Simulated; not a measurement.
**Single-point calculation of GaH₅Se**

The run: single-point calculation of GaH₅Se. Method and program: RKS r2SCAN-D4/def2-TZVPP.

The geometry is a minimum found at another level. The geometry comes from this level: PBE0-D4/def2-TZVP.

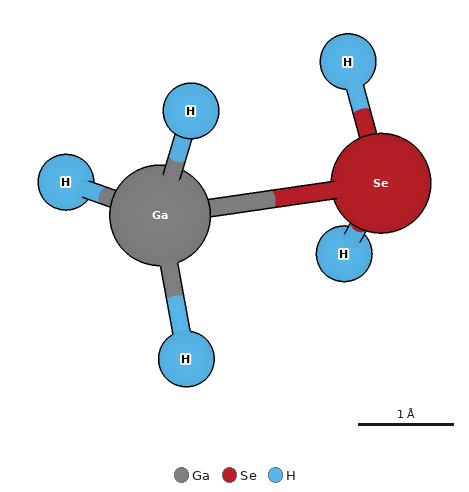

Figure 1. The input geometry (ball-and-stick view, seen at a tilt). Sticks mark near contacts.

## Input
```yaml
crystal:
  periodic: [false, false, false]
  atoms:
    - {symbol: Ga, position_ang: [-0.804607, -0.664946, -0.554203]}
    - {symbol: Se, position_ang: [0.775784, 0.591770, 1.257714]}
    - {symbol: H, position_ang: [-0.367357, -2.113220, -0.115902]}
    - {symbol: H, position_ang: [-2.145611, -0.068507, 0.017423]}
    - {symbol: H, position_ang: [-0.183410, -0.039684, -1.858729]}
    - {symbol: H, position_ang: [2.053401, 0.356330, 0.572923]}
    - {symbol: H, position_ang: [0.671800, 1.938257, 0.680775]}
basis:
  gaussian: {orbitals: def2-TZVPP}
hamiltonian: {xc: r2scan, dispersion: d4}
```

Command:
```bash
dft run in.yaml --threads 2 --pin off --events-out ev --progress --plain --max-ram 4352MiB
```

## Log
```
Functional definition: r2SCAN
  name "r2SCAN"
  cite "Furness, Kaplan, Ning, Perdew & Sun, J. Phys. Chem. Lett. 11, 8208 (2020) doi:10.1021/acs.jpclett.0c02405"
  cite "Furness, Kaplan, Ning, Perdew & Sun, J. Phys. Chem. Lett. 11, 9248 (2020) doi:10.1021/acs.jpclett.0c03077"
  parent r2scan
  parameter k0 = 0.174
  parameter k1 = 0.065
  parameter a1 = 4.9479
  exchange = r2scan_x(k0 = k0, k1 = k1, a1 = a1)
  correlation = r2scan_c
1050 factors; their error is unknown
mean field evaluation 1: about -117806.8184 eV, gradient 2.8e1 eV
mean field evaluation 2: about -117807.0083 eV, gradient 3.5e1 eV
mean field evaluation 4: about -117807.9810 eV, gradient 9.3e-1 eV
mean field evaluation 8: about -117807.9388 eV, gradient 1.8e-1 eV
mean field -117807.93884912 eV, -4329.3618996161 hartree, gradient 7.4e-5 eV, S^2 0.000000; 0 other end points of the search recorded, 0 dependent functions left out
reference -117807.93886161 eV, -4329.3619000753 hartree; 35, 35 occupied and 131, 131 virtual orbitals, 1050 factors
Total energy: -117807.96716308 eV, -4329.3629401350 hartree
```

## Key numbers

- outcome: converged
- total energy: −117807.9672 eV
- mean-field energy: −117807.9389 eV
- dispersion energy: −0.0283 eV
- SCF solution under orbital rotations: stable
- hardware: 2 threads of Arm Neoverse V1, 23 GiB of memory available, shared host
- wall time: 4 s (CPU time 7.5 s)
- peak memory: 0.2 GiB
